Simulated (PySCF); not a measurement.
**CF3NH2: NMR shifts at several levels of theory, part 1 of 2**

Aim: compute the NMR shifts of CF3NH2 (`NC(F)(F)F`) at several levels, and see how far they spread and what each costs.

The runs use PySCF 2.14.0, with density-fitted response routines of our own; the level of theory stands in each step. All values are computed, except where a source is named. Atoms are numbered from 0 throughout.

**Experimental background.**

G. Saielli, R. Bini, A. Bagno, Computational 19F NMR. 2. Organic compounds, RSC Adv. 2014, ESI (exp. from Berger-Braun-Kalinowski 1994 and Everett 1995) reports: ¹⁹F shift of F2, F3, F4 against CFCl3 (phase not stated) -48.9 ppm.

How close the calculation comes is told below.

## (1) The starting structure

7 atoms, charge 0, multiplicity 1; geometry from: MMFF94s.

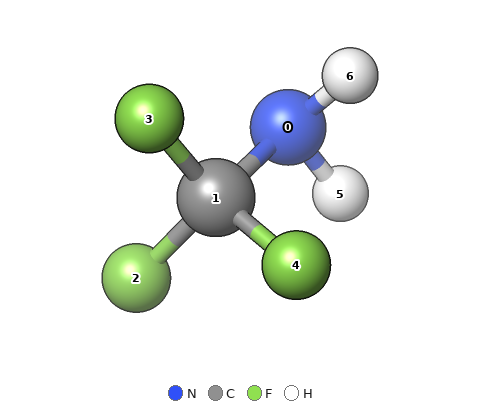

The starting geometry (nitrogen blue, carbon grey, fluorine green, hydrogen white), atoms numbered.

## (2) Geometry optimisation at PBE0-D3(BJ)/def2-SVP

The job: settings as JSON, then the geometry in Å.

```
{"job": {"xc": "PBE0", "basis": "def2-SVP", "d3": "d3bj", "grid": 1, "kind": "geom"}, "charge": 0, "multiplicity": 1}
N      0.886593    -0.131274    -0.322096
C     -0.495359     0.129276    -0.070270
F     -1.268140    -0.679106    -0.812738
F     -0.789233     1.409763    -0.345810
F     -0.748581    -0.103276     1.229801
H      1.030124    -1.085737    -0.012228
H      1.384595     0.460354     0.333341
```

Log:

```text
step   0  E = -392.92243132  max force = 0.023856
step   1  E = -392.92594479  max force = 0.010087
step   2  E = -392.92656531  max force = 0.005487
step   3  E = -392.92678842  max force = 0.002581
step   4  E = -392.92689524  max force = 0.000736
step   5  E = -392.92691991  max force = 0.000668
step   6  E = -392.92693868  max force = 0.000992
step   7  E = -392.92696503  max force = 0.001265
step   8  E = -392.92698025  max force = 0.000574
step   9  E = -392.92698358  max force = 0.000157
optimisation converged
```

Run time: 16 s. Hardware: 1 thread, shared host.

Relaxation path:

| step | energy from step 0 (eV) | largest force component (eV/Å) |
| --- | --- | --- |
| 0 | 0.0000 | 1.2267 |
| 1 | -0.0956 | 0.5187 |
| 2 | -0.1125 | 0.2822 |
| 3 | -0.1186 | 0.1327 |
| 4 | -0.1215 | 0.0378 |
| 5 | -0.1221 | 0.0343 |
| 6 | -0.1227 | 0.0510 |
| 7 | -0.1234 | 0.0650 |
| 8 | -0.1238 | 0.0295 |
| 9 | -0.1239 | 0.0081 |

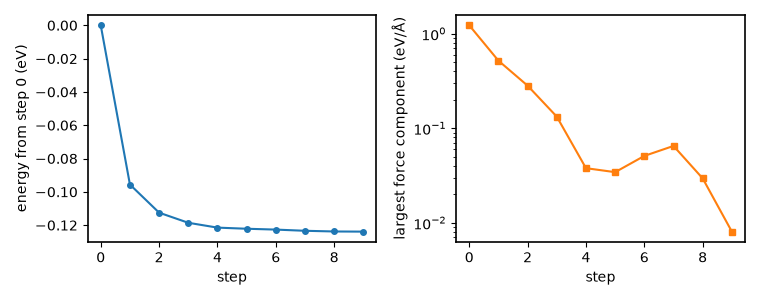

Energy and largest force along the relaxation.

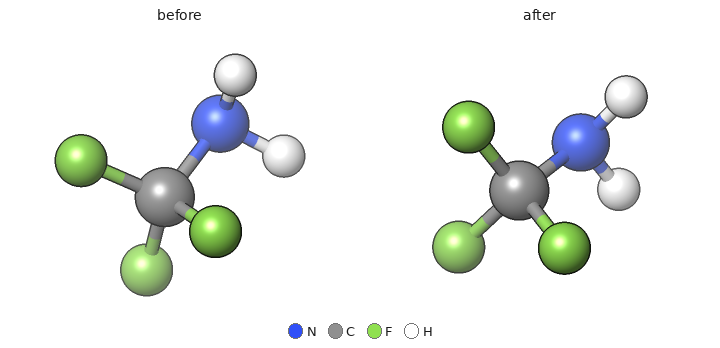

Before and after, at one scale.

Close pairs (by a distance rule), those that changed most:

| bond | before (Å) | after (Å) | change (Å) |
| --- | --- | --- | --- |
| N0–C1 | 1.429 | 1.393 | -0.036 |
| C1–F3 | 1.342 | 1.331 | -0.011 |
| C1–F2 | 1.342 | 1.332 | -0.011 |
| C1–F4 | 1.345 | 1.353 | +0.008 |
| N0–H6 | 1.014 | 1.016 | +0.002 |
| N0–H5 | 1.014 | 1.015 | +0.002 |

The end geometry stands in the next job.

| at the end point | value |
| --- | --- |
| point group (found at 0.08 Å tolerance) | Cs |
| rotational constants (GHz, main isotopes) | 5.637, 5.557, 5.403 |
| dipole moment (D) | 2.57 |

## (3) NMR shieldings: HF/pcSseg-2

The job: settings as JSON, then the geometry in Å.

```
{"job": {"kind": "nmr", "xc": "HF", "basis": "pcSseg-2", "pop": false}, "charge": 0, "multiplicity": 1}
N      0.772788    -0.336743    -0.341356
C     -0.415252     0.290439     0.027000
F     -1.350682     0.086939    -0.898467
F     -0.219959     1.599293     0.170100
F     -0.941197    -0.140911     1.196422
H      0.642333    -1.333062    -0.487409
H      1.511973    -0.165966     0.333714
```

Level: GIAO HF/pcSseg-2 NMR shielding, non-relativistic, gas phase.

Log:

```text
final grid: 67760 points
cycle   1  E = -391.8120599836  dE =  9.572e-01  |g| = 9.532e-01  |ddm| = 1.717e+00
cycle   2  E = -391.9300576375  dE = -1.180e-01  |g| = 5.803e-01  |ddm| = 5.824e-01
cycle   3  E = -391.9785219082  dE = -4.846e-02  |g| = 6.043e-02  |ddm| = 2.109e-01
cycle   4  E = -391.9796153836  dE = -1.093e-03  |g| = 1.956e-02  |ddm| = 4.881e-02
cycle   5  E = -391.9797346492  dE = -1.193e-04  |g| = 4.665e-03  |ddm| = 1.662e-02
cycle   6  E = -391.9797433456  dE = -8.696e-06  |g| = 1.377e-03  |ddm| = 4.419e-03
cycle   7  E = -391.9797440425  dE = -6.969e-07  |g| = 4.040e-04  |ddm| = 1.154e-03
cycle   8  E = -391.9797441019  dE = -5.935e-08  |g| = 1.148e-04  |ddm| = 3.574e-04
cycle   9  E = -391.9797441065  dE = -4.631e-09  |g| = 2.888e-05  |ddm| = 1.144e-04
cycle  10  E = -391.9797441068  dE = -3.034e-10  |g| = 1.210e-05  |ddm| = 3.070e-05
converged SCF energy = -391.9797441068

GIAO shielding tensors (ppm)
atom      isotropic    diamagn.    paramagn.     s11        s22        s33       span
  0 N      206.329     314.146    -107.817    181.889    184.852    252.246     70.357
  1 C       75.392     234.358    -158.966     62.483     76.318     87.376     24.893
  2 F      287.579     467.823    -180.244    211.328    268.946    382.463    171.135
  3 F      287.622     467.838    -180.216    211.506    269.081    382.278    170.772
  4 F      266.250     469.819    -203.568    185.150    232.206    381.395    196.245
  5 H       29.192      30.367      -1.175     23.368     25.955     38.252     14.884
  6 H       29.189      30.364      -1.175     23.362     25.963     38.244     14.882
```

It took 6.1 s on 1 thread, shared host.

Shifts follow as δ = σ(reference) − σ, with reference shieldings (ppm) from runs at the same level and on the same kind of geometry: ¹H TMS 31.68, ¹³C TMS 191.5, ¹⁹F CFCl3 245.3, ¹⁵N NH3 260.7. The references are single molecules in the gas phase, so shifts against H2O, NH3, PH3, H3PO4 or CFCl3 are not on the usual liquid scales and can be off by tens of ppm. Atoms listed in one row are averaged.

| atoms | environment | σ (ppm) | δ (ppm) | measured |
| --- | --- | --- | --- | --- |
| C1 | CF3 carbon | 75.4 | 116.1 | – |
| H5, H6 | hydrogen on an amine nitrogen | 29.19 | 2.49 | – |
| N0 | amine nitrogen | 206.3 | 54.4 | – |
| F2, F3, F4 | fluorine of a CF3 group | 280.5 | -35.2 | -48.9 |

Measured values: G. Saielli, R. Bini, A. Bagno, Computational 19F NMR. 2. Organic compounds, RSC Adv. 2014, ESI (exp. from Berger-Braun-Kalinowski 1994 and Everett 1995), against CFCl3.

## (4) NMR shieldings: LDA/pcSseg-2

The job, as its differences from that of step 3:

```diff
@@ -1,2 +1,2 @@
-{"job": {"kind": "nmr", "xc": "HF", "basis": "pcSseg-2", "pop": false}, "charge": 0, "multiplicity": 1}
+{"job": {"kind": "nmr", "xc": "LDA", "basis": "pcSseg-2", "pop": false}, "charge": 0, "multiplicity": 1}
 N      0.772788    -0.336743    -0.341356
```

With the program's defaults for keys left out, this is: GIAO LDA/pcSseg-2 NMR shielding, non-relativistic, gas phase.

Log:

```text
coarse grid: 6648 points
cycle   1  E = -390.9911452047  dE =  7.786e-01  |g| = 9.246e-01  |ddm| = 1.823e+00
cycle   2  E = -390.6637053269  dE =  3.274e-01  |g| = 1.759e+00  |ddm| = 1.058e+00
cycle   3  E = -391.1235349861  dE = -4.598e-01  |g| = 8.567e-02  |ddm| = 6.884e-01
cycle   4  E = -391.1241449793  dE = -6.100e-04  |g| = 6.726e-02  |ddm| = 8.184e-02
cycle   5  E = -391.1249607822  dE = -8.158e-04  |g| = 1.080e-02  |ddm| = 3.413e-02
cycle   6  E = -391.1249835219  dE = -2.274e-05  |g| = 3.101e-03  |ddm| = 8.096e-03
cycle   7  E = -391.1249848370  dE = -1.315e-06  |g| = 7.431e-04  |ddm| = 1.637e-03
final grid: 67760 points
cycle   8  E = -391.1136284636  dE = -7.762e-05  |g| = 5.063e-03  |ddm| = 2.925e-02
cycle   9  E = -391.1136174049  dE =  1.106e-05  |g| = 9.372e-03  |ddm| = 6.099e-03
cycle  10  E = -391.1136326805  dE = -1.528e-05  |g| = 5.287e-04  |ddm| = 4.329e-03
cycle  11  E = -391.1136327071  dE = -2.657e-08  |g| = 3.190e-04  |ddm| = 3.233e-04
cycle  12  E = -391.1136327221  dE = -1.496e-08  |g| = 4.773e-05  |ddm| = 1.411e-04
cycle  13  E = -391.1136327224  dE = -3.118e-10  |g| = 1.981e-05  |ddm| = 2.928e-05
converged SCF energy = -391.1136327224

GIAO shielding tensors (ppm)
atom      isotropic    diamagn.    paramagn.     s11        s22        s33       span
  0 N      191.717     317.620    -125.904    164.056    164.108    246.987     82.931
  1 C       37.225     238.397    -201.171     25.206     38.478     47.992     22.786
  2 F      229.602     468.817    -239.215    151.975    212.910    323.920    171.946
  3 F      229.625     468.829    -239.204    152.183    213.003    323.690    171.507
  4 F      202.035     471.294    -269.259    116.594    167.316    322.195    205.601
  5 H       28.557      30.658      -2.101     23.452     25.577     36.642     13.190
  6 H       28.554      30.655      -2.101     23.445     25.584     36.632     13.187
```

Wall time 14 s (1 thread, shared host).

This run: δ C1 143.1, N0 75.0, F2 -82.2, H5 2.22 ppm (means over like atoms).

## (5) Nuclear shieldings: PBE/pcSseg-2

The job, as its differences from that of step 4:

```diff
@@ -1,2 +1,2 @@
-{"job": {"kind": "nmr", "xc": "LDA", "basis": "pcSseg-2", "pop": false}, "charge": 0, "multiplicity": 1}
+{"job": {"kind": "nmr", "xc": "PBE", "basis": "pcSseg-2", "pop": false}, "charge": 0, "multiplicity": 1}
 N      0.772788    -0.336743    -0.341356
```

Method: GIAO PBE/pcSseg-2 NMR shielding, non-relativistic, gas phase.

Log:

```text
coarse grid: 6648 points
cycle   1  E = -393.2572826240  dE =  7.943e-01  |g| = 9.613e-01  |ddm| = 1.740e+00
cycle   2  E = -392.9205966889  dE =  3.367e-01  |g| = 1.794e+00  |ddm| = 1.089e+00
cycle   3  E = -393.3985312290  dE = -4.779e-01  |g| = 9.174e-02  |ddm| = 7.162e-01
cycle   4  E = -393.3993118740  dE = -7.806e-04  |g| = 6.954e-02  |ddm| = 8.926e-02
cycle   5  E = -393.4002036009  dE = -8.917e-04  |g| = 1.145e-02  |ddm| = 3.653e-02
cycle   6  E = -393.4002287276  dE = -2.513e-05  |g| = 3.258e-03  |ddm| = 8.469e-03
cycle   7  E = -393.4002301745  dE = -1.447e-06  |g| = 8.957e-04  |ddm| = 1.765e-03
final grid: 67760 points
cycle   8  E = -393.3957303572  dE = -1.133e-04  |g| = 1.116e-02  |ddm| = 3.442e-02
cycle   9  E = -393.3956751428  dE =  5.521e-05  |g| = 2.107e-02  |ddm| = 1.459e-02
cycle  10  E = -393.3957530209  dE = -7.788e-05  |g| = 1.234e-03  |ddm| = 9.629e-03
cycle  11  E = -393.3957532414  dE = -2.205e-07  |g| = 4.232e-04  |ddm| = 8.396e-04
cycle  12  E = -393.3957532666  dE = -2.514e-08  |g| = 1.117e-04  |ddm| = 2.357e-04
cycle  13  E = -393.3957532683  dE = -1.710e-09  |g| = 3.812e-05  |ddm| = 6.305e-05
cycle  14  E = -393.3957532685  dE = -1.957e-10  |g| = 1.005e-05  |ddm| = 2.015e-05
converged SCF energy = -393.3957532685

GIAO shielding tensors (ppm)
atom      isotropic    diamagn.    paramagn.     s11        s22        s33       span
  0 N      191.300     316.780    -125.480    163.745    165.469    244.686     80.941
  1 C       39.897     237.851    -197.953     28.731     40.831     50.129     21.398
  2 F      235.196     469.507    -234.311    157.337    216.243    332.008    174.671
  3 F      235.233     469.520    -234.287    157.556    216.354    331.788    174.232
  4 F      208.040     472.005    -263.966    122.992    170.872    330.254    207.262
  5 H       29.032      31.014      -1.982     23.953     26.201     36.941     12.988
  6 H       29.029      31.011      -1.982     23.947     26.208     36.932     12.985
```

Run time: 19 s. Hardware: 1 thread, shared host.

In short: δ C1 139.5, N0 69.7, F2 -83.2, H5 2.15 ppm (means over like atoms).

## (6) NMR shieldings: BLYP/pcSseg-2

The job, as its differences from that of step 5:

```diff
@@ -1,2 +1,2 @@
-{"job": {"kind": "nmr", "xc": "PBE", "basis": "pcSseg-2", "pop": false}, "charge": 0, "multiplicity": 1}
+{"job": {"kind": "nmr", "xc": "BLYP", "basis": "pcSseg-2", "pop": false}, "charge": 0, "multiplicity": 1}
 N      0.772788    -0.336743    -0.341356
```

Method: GIAO BLYP/pcSseg-2 NMR shielding, non-relativistic, gas phase.

Log:

```text
coarse grid: 6648 points
cycle   1  E = -393.5774458742  dE =  8.060e-01  |g| = 1.038e+00  |ddm| = 1.731e+00
cycle   2  E = -393.1703703742  dE =  4.071e-01  |g| = 1.964e+00  |ddm| = 1.189e+00
cycle   3  E = -393.7395550603  dE = -5.692e-01  |g| = 9.895e-02  |ddm| = 7.920e-01
cycle   4  E = -393.7402378219  dE = -6.828e-04  |g| = 8.142e-02  |ddm| = 9.811e-02
cycle   5  E = -393.7414690937  dE = -1.231e-03  |g| = 1.176e-02  |ddm| = 4.232e-02
cycle   6  E = -393.7414950309  dE = -2.594e-05  |g| = 3.701e-03  |ddm| = 9.011e-03
cycle   7  E = -393.7414969515  dE = -1.921e-06  |g| = 9.958e-04  |ddm| = 2.024e-03
final grid: 67760 points
cycle   8  E = -393.7336017055  dE = -8.919e-05  |g| = 9.349e-03  |ddm| = 3.275e-02
cycle   9  E = -393.7335622071  dE =  3.950e-05  |g| = 1.800e-02  |ddm| = 1.140e-02
cycle  10  E = -393.7336159346  dE = -5.373e-05  |g| = 5.430e-04  |ddm| = 7.905e-03
cycle  11  E = -393.7336159608  dE = -2.621e-08  |g| = 3.481e-04  |ddm| = 3.758e-04
cycle  12  E = -393.7336159788  dE = -1.799e-08  |g| = 7.332e-05  |ddm| = 1.801e-04
cycle  13  E = -393.7336159794  dE = -6.078e-10  |g| = 3.643e-05  |ddm| = 4.597e-05
cycle  14  E = -393.7336159796  dE = -2.029e-10  |g| = 6.923e-06  |ddm| = 1.964e-05
converged SCF energy = -393.7336159796

GIAO shielding tensors (ppm)
atom      isotropic    diamagn.    paramagn.     s11        s22        s33       span
  0 N      186.202     314.909    -128.707    157.964    159.338    241.303     83.339
  1 C       34.508     236.017    -201.509     22.611     35.735     45.179     22.567
  2 F      234.428     470.277    -235.849    155.067    213.989    334.229    179.163
  3 F      234.465     470.289    -235.824    155.281    214.099    334.013    178.732
  4 F      207.287     472.862    -265.575    120.800    168.467    332.594    211.794
  5 H       29.169      31.132      -1.963     24.205     26.481     36.821     12.616
  6 H       29.166      31.128      -1.962     24.198     26.488     36.812     12.614
```

It took 19 s on 1 thread, shared host.

In short: δ C1 140.5, N0 71.3, F2 -82.3, H5 2.21 ppm (means over like atoms).

## (7) Shielding tensors: BP86/pcSseg-2

The job, as its differences from that of step 6:

```diff
@@ -1,2 +1,2 @@
-{"job": {"kind": "nmr", "xc": "BLYP", "basis": "pcSseg-2", "pop": false}, "charge": 0, "multiplicity": 1}
+{"job": {"kind": "nmr", "xc": "BP86", "basis": "pcSseg-2", "pop": false}, "charge": 0, "multiplicity": 1}
 N      0.772788    -0.336743    -0.341356
```

With the program's defaults for keys left out, this is: GIAO BP86/pcSseg-2 NMR shielding, non-relativistic, gas phase.

Log:

```text
coarse grid: 6648 points
cycle   1  E = -393.6422520973  dE =  7.990e-01  |g| = 9.810e-01  |ddm| = 1.746e+00
cycle   2  E = -393.2973124372  dE =  3.449e-01  |g| = 1.824e+00  |ddm| = 1.091e+00
cycle   3  E = -393.7885124356  dE = -4.912e-01  |g| = 9.551e-02  |ddm| = 7.190e-01
cycle   4  E = -393.7894167836  dE = -9.043e-04  |g| = 7.003e-02  |ddm| = 8.920e-02
cycle   5  E = -393.7903170983  dE = -9.003e-04  |g| = 1.187e-02  |ddm| = 3.593e-02
cycle   6  E = -393.7903441922  dE = -2.709e-05  |g| = 3.220e-03  |ddm| = 8.434e-03
cycle   7  E = -393.7903455540  dE = -1.362e-06  |g| = 9.376e-04  |ddm| = 1.644e-03
final grid: 67760 points
cycle   8  E = -393.7822496990  dE = -1.009e-04  |g| = 5.540e-03  |ddm| = 3.364e-02
cycle   9  E = -393.7822406227  dE =  9.076e-06  |g| = 8.840e-03  |ddm| = 6.749e-03
cycle  10  E = -393.7822551143  dE = -1.449e-05  |g| = 9.577e-04  |ddm| = 4.511e-03
cycle  11  E = -393.7822552176  dE = -1.033e-07  |g| = 3.500e-04  |ddm| = 5.798e-04
cycle  12  E = -393.7822552582  dE = -4.060e-08  |g| = 9.108e-05  |ddm| = 1.521e-04
cycle  13  E = -393.7822552596  dE = -1.352e-09  |g| = 2.546e-05  |ddm| = 5.455e-05
cycle  14  E = -393.7822552597  dE = -9.834e-11  |g| = 5.923e-06  |ddm| = 1.419e-05
converged SCF energy = -393.7822552597

GIAO shielding tensors (ppm)
atom      isotropic    diamagn.    paramagn.     s11        s22        s33       span
  0 N      190.559     316.253    -125.693    163.547    164.773    243.358     79.811
  1 C       39.911     238.263    -198.352     28.677     40.920     50.136     21.459
  2 F      236.210     468.934    -232.724    158.745    217.284    332.602    173.857
  3 F      236.246     468.946    -232.700    158.963    217.394    332.382    173.419
  4 F      209.304     471.416    -262.112    124.491    172.431    330.989    206.498
  5 H       29.086      30.935      -1.849     24.014     26.305     36.938     12.923
  6 H       29.083      30.932      -1.849     24.008     26.312     36.929     12.921
```

It took 19 s on 1 thread, shared host.

Key values: δ C1 139.3, N0 68.7, F2 -83.3, H5 2.15 ppm (means over like atoms).

## (8) NMR shieldings: OPBE/pcSseg-2

The job, as its differences from that of step 7:

```diff
@@ -1,2 +1,2 @@
-{"job": {"kind": "nmr", "xc": "BP86", "basis": "pcSseg-2", "pop": false}, "charge": 0, "multiplicity": 1}
+{"job": {"kind": "nmr", "xc": "OPBE", "basis": "pcSseg-2", "pop": false}, "charge": 0, "multiplicity": 1}
 N      0.772788    -0.336743    -0.341356
```

With the program's defaults for keys left out, this is: GIAO OPBE/pcSseg-2 NMR shielding, non-relativistic, gas phase.

Log:

```text
coarse grid: 6648 points
cycle   1  E = -393.4459076959  dE =  7.863e-01  |g| = 9.597e-01  |ddm| = 1.740e+00
cycle   2  E = -393.1505844581  dE =  2.953e-01  |g| = 1.708e+00  |ddm| = 1.048e+00
cycle   3  E = -393.5866281220  dE = -4.360e-01  |g| = 9.608e-02  |ddm| = 6.818e-01
cycle   4  E = -393.5878158973  dE = -1.188e-03  |g| = 6.212e-02  |ddm| = 9.401e-02
cycle   5  E = -393.5885368206  dE = -7.209e-04  |g| = 1.265e-02  |ddm| = 3.473e-02
cycle   6  E = -393.5885674287  dE = -3.061e-05  |g| = 3.120e-03  |ddm| = 8.997e-03
cycle   7  E = -393.5885687643  dE = -1.336e-06  |g| = 1.134e-03  |ddm| = 1.807e-03
final grid: 67760 points
cycle   8  E = -393.5810235278  dE = -2.392e-04  |g| = 1.990e-02  |ddm| = 5.092e-02
cycle   9  E = -393.5809721020  dE =  5.143e-05  |g| = 2.732e-02  |ddm| = 2.025e-02
cycle  10  E = -393.5810739901  dE = -1.019e-04  |g| = 3.539e-03  |ddm| = 1.223e-02
cycle  11  E = -393.5810761646  dE = -2.175e-06  |g| = 6.575e-04  |ddm| = 1.921e-03
cycle  12  E = -393.5810762362  dE = -7.154e-08  |g| = 2.174e-04  |ddm| = 4.598e-04
cycle  13  E = -393.5810762439  dE = -7.693e-09  |g| = 7.059e-05  |ddm| = 1.394e-04
cycle  14  E = -393.5810762446  dE = -7.614e-10  |g| = 1.901e-05  |ddm| = 3.452e-05
converged SCF energy = -393.5810762446

GIAO shielding tensors (ppm)
atom      isotropic    diamagn.    paramagn.     s11        s22        s33       span
  0 N      198.668     319.589    -120.921    172.371    175.720    247.913     75.542
  1 C       50.292     240.004    -189.711     40.092     51.094     59.691     19.599
  2 F      244.772     470.105    -225.333    169.287    227.179    337.849    168.562
  3 F      244.820     470.118    -225.298    169.521    227.308    337.630    168.108
  4 F      218.960     472.407    -253.447    136.721    183.774    336.386    199.665
  5 H       29.094      31.070      -1.976     23.839     26.140     37.304     13.465
  6 H       29.092      31.067      -1.976     23.833     26.147     37.296     13.463
```

Wall time 19 s (1 thread, shared host).

This run: δ C1 134.1, N0 64.2, F2 -81.0, H5 2.11 ppm (means over like atoms).

## (9) NMR shieldings: KT2/pcSseg-2

The job, as its differences from that of step 8:

```diff
@@ -1,2 +1,2 @@
-{"job": {"kind": "nmr", "xc": "OPBE", "basis": "pcSseg-2", "pop": false}, "charge": 0, "multiplicity": 1}
+{"job": {"kind": "nmr", "xc": "KT2", "basis": "pcSseg-2", "pop": false}, "charge": 0, "multiplicity": 1}
 N      0.772788    -0.336743    -0.341356
```

Level: GIAO KT2/pcSseg-2 NMR shielding, non-relativistic, gas phase.

Log:

```text
coarse grid: 6648 points
cycle   1  E = -398.9480666199  dE =  8.505e-01  |g| = 1.147e+00  |ddm| = 1.713e+00
cycle   2  E = -398.5193187274  dE =  4.287e-01  |g| = 2.052e+00  |ddm| = 1.288e+00
cycle   3  E = -399.1431066009  dE = -6.238e-01  |g| = 1.250e-01  |ddm| = 8.693e-01
cycle   4  E = -399.1449314957  dE = -1.825e-03  |g| = 8.456e-02  |ddm| = 1.197e-01
cycle   5  E = -399.1463210574  dE = -1.390e-03  |g| = 1.435e-02  |ddm| = 4.636e-02
cycle   6  E = -399.1463595528  dE = -3.850e-05  |g| = 3.959e-03  |ddm| = 1.047e-02
cycle   7  E = -399.1463615342  dE = -1.981e-06  |g| = 1.745e-03  |ddm| = 2.288e-03
final grid: 67760 points
cycle   8  E = -399.1398803574  dE = -3.168e-04  |g| = 3.239e-02  |ddm| = 9.284e-02
cycle   9  E = -399.1395550349  dE =  3.253e-04  |g| = 5.685e-02  |ddm| = 3.343e-02
cycle  10  E = -399.1400238019  dE = -4.688e-04  |g| = 2.483e-03  |ddm| = 2.246e-02
cycle  11  E = -399.1400248606  dE = -1.059e-06  |g| = 9.343e-04  |ddm| = 1.721e-03
cycle  12  E = -399.1400249985  dE = -1.379e-07  |g| = 3.057e-04  |ddm| = 5.174e-04
cycle  13  E = -399.1400250134  dE = -1.486e-08  |g| = 7.293e-05  |ddm| = 1.850e-04
cycle  14  E = -399.1400250141  dE = -7.503e-10  |g| = 2.083e-05  |ddm| = 4.048e-05
converged SCF energy = -399.1400250141

GIAO shielding tensors (ppm)
atom      isotropic    diamagn.    paramagn.     s11        s22        s33       span
  0 N      193.993     314.653    -120.660    167.803    168.226    245.949     78.145
  1 C       48.096     239.378    -191.282     37.331     49.398     57.560     20.230
  2 F      237.480     469.124    -231.643    159.867    215.165    337.409    177.541
  3 F      237.524     469.134    -231.609    160.093    215.286    337.194    177.101
  4 F      209.389     471.835    -262.446    124.924    168.908    334.335    209.411
  5 H       28.992      30.851      -1.859     23.871     26.103     37.003     13.132
  6 H       28.990      30.849      -1.859     23.865     26.110     36.994     13.129
```

Wall time 20 s (1 thread, shared host).

Key values: δ C1 134.2, N0 66.1, F2 -91.8, H5 2.19 ppm (means over like atoms).

(Continued in part 2 of 2.)
